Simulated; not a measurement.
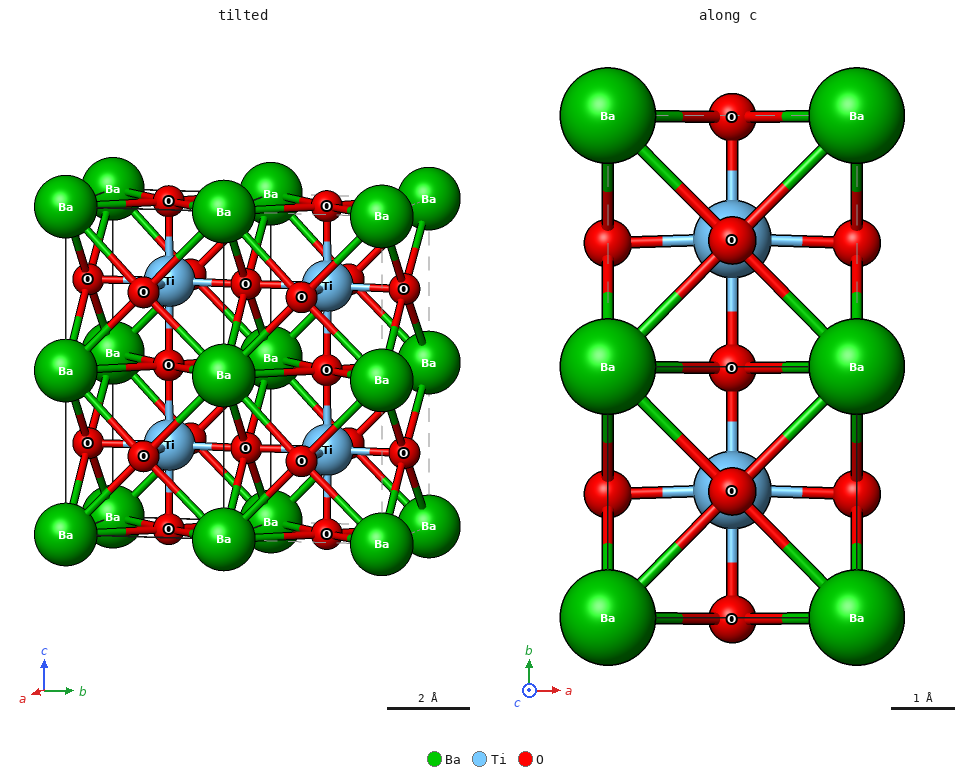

The structure above is drawn in ball-and-stick style and viewed slightly off an axis and along the c axis. The unit cell (solid box) is repeated to 1×2×1 cells. Cell: a = 4.004 Å, b = 4.038 Å, c = 8.077 Å, α = 89.82°, β = 90.00°, γ = 90.00°.

Describe the crystal.

- This is BaTiO3.
- Strictly the space group is Amm2 (No. 38, within 0.01 Å). It is a distorted form of a primitive cubic structure, space group Pm-3m (No. 221) within 0.25 Å: cubic perovskite.
- Content of the cell: 2 Ba, 2 Ti, 6 O (Z = 2).
- Around each Ba lie twelve O in a cuboctahedral arrangement at about 2.8 to 2.9 Å. Each Ti atom is coordinated by six O in an octahedral arrangement at about 2.0 to 2.1 Å. O sits among four Ba and two Ti in a distorted octahedral arrangement (about 2.8 to 2.9 Å to Ba, 2.0 to 2.1 Å to Ti).
- The bonds build a three-dimensional framework.

The picture shows a structure as deposited in the Crystallography Open Database, scaled to 101.5 % of the listed volume; the geometry isn't optimised. A calculation with the program used it as input.

Cost: the run behind this (10 atoms in its input) needed 98 s (wall time) on one thread (processor not recorded). The program was a development build.
